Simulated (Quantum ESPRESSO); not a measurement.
# Atomic motion in the optical modes of HBr

HBr, orthorhombic, space group Cmc2₁ (No. 36), a = 5.957 Å, b = 4.976 Å and c = 5.032 Å. The arrows show how the atoms move in two of the vibrations at the zone centre; half a period later all arrows turn round. Modes computed with LDA in Quantum ESPRESSO (a plane-wave cutoff of 844 eV and 6 × 6 × 4 k-points), at the computed lattice constants.

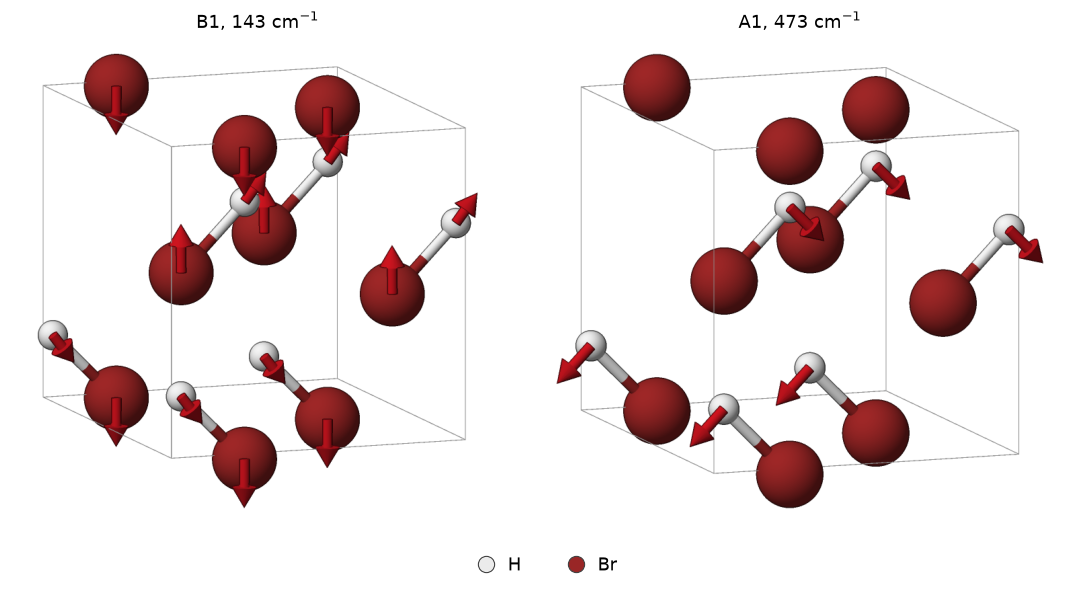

- The B1 mode at 143 cm⁻¹: Br has 99 % of the kinetic energy.
- The A1 mode at 473 cm⁻¹: the Br atoms stay at rest and the H atoms move.

Measured cost of this study's runs, whether or not they are used above (LDA, HBr, 4 atoms, k-mesh 6×6×4, cutoff 62 Ry), on shared hosts:

| program | run | hardware | wall time |
| --- | --- | --- | --- |
| Quantum ESPRESSO's pw.x | SCF | 8 MPI ranks of Arm Neoverse V2 | 3.7 s |
| Quantum ESPRESSO's ph.x | phonons by linear response | 8 MPI ranks of Arm Neoverse V2 | 3.5 min |
| Quantum ESPRESSO's dynmat.x | zone-centre modes, IR and Raman | 1 thread of Arm Neoverse V2 | 0.48 s |

Each time is that of one step. Some steps read the files of earlier runs, which need not all be listed here.

[This study's Quantum ESPRESSO runs used a patched development version (8.0dev).]
